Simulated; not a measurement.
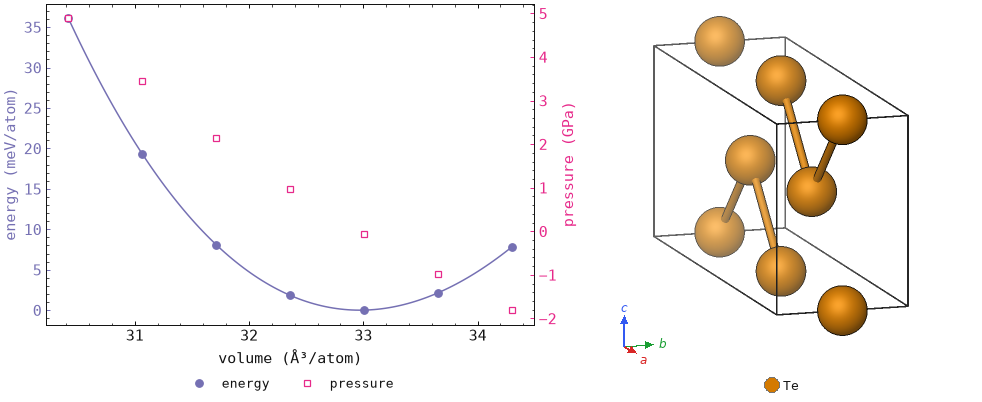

Plotted: energy and pressure against volume for Te, space group Pmma (No. 51). The conventional cell is drawn beside the plot.

Cell as given: a = 9.214 Å, b = 3.152 Å, c = 4.457 Å, α = 90.00°, β = 90.00°, γ = 90.00°; 4 atoms.

How it was computed, with an electronic-structure code: plane-wave DFT, no spin polarisation; energies at scaled volumes of the given cell, shape and fractions fixed, counted from the fit's minimum, third-order Birch-Murnaghan fit. Level: PBE.

- k mesh: 3×8×6
- occupations: Fermi–Dirac
- smearing width: 0.05 eV
- potentials: built-in PAW
- wave cutoff: 420 eV
- density cutoff: 1680 eV

How stiff is the solid, and where is its volume at rest?

A third-order Birch–Murnaghan fit gives V0 = 32.97 Å³/atom, B0 = 50.3 GPa and B′ = 4.7.

What does the pressure do across the range?

It falls from 4.89 GPa at volume 30.42 Å³/atom to −1.81 GPa at 34.30 Å³/atom, and changes sign near 32.97 Å³/atom.

Limits of the calculation: shape and atomic fractions are frozen while scaling, which makes layered, chain and framework solids too stiff.

The computed values:

```tsv
volume (Å³/atom)	energy (meV/atom)	pressure (GPa)
30.42	36.09	4.89
31.07	19.31	3.44
31.71	8.08	2.14
32.36	1.83	0.98
33.01	0.01	-0.06
33.65	2.16	-0.99
34.30	7.85	-1.81
```

Timing: the PBE equation of state behind this (4 atoms in its input) took 35 s of wall time on 2 threads of AMD EPYC 7B13 (Zen 3). The host was shared with other jobs. The program was a development build.
